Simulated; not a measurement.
# Structure of MnS

Rambergite (MnS), hexagonal, space group P6₃mc (No. 186), a = 4.018 Å and c = 6.389 Å. Cell and atoms were relaxed with RPBE.

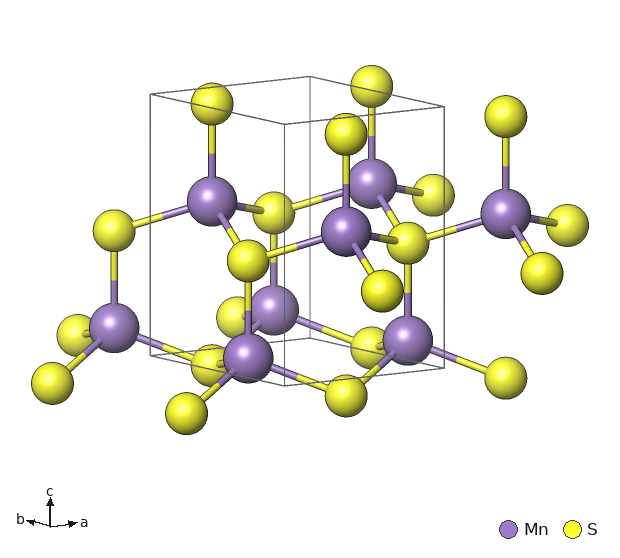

The frame is the conventional cell. Atoms beyond the cell are drawn where they complete the neighbours of those inside.

Around each Mn lie four S, at the corners of a tetrahedron, 2.38–2.46 Å away. The MnS₄ tetrahedra share corners with one another. Each S is bound to four Mn. The bonds link all atoms into one three-dimensional net.

The conventional cell holds 2 formula units in 89.3 Å³, which makes a density of 3.23 g/cm³.

Run time: 85 s on 2 threads of Intel Xeon at 2.30GHz, shared host (cell relaxation, RPBE, spin-polarised, MnS, 4 atoms, k-mesh 9×9×6, cutoff 420 eV).
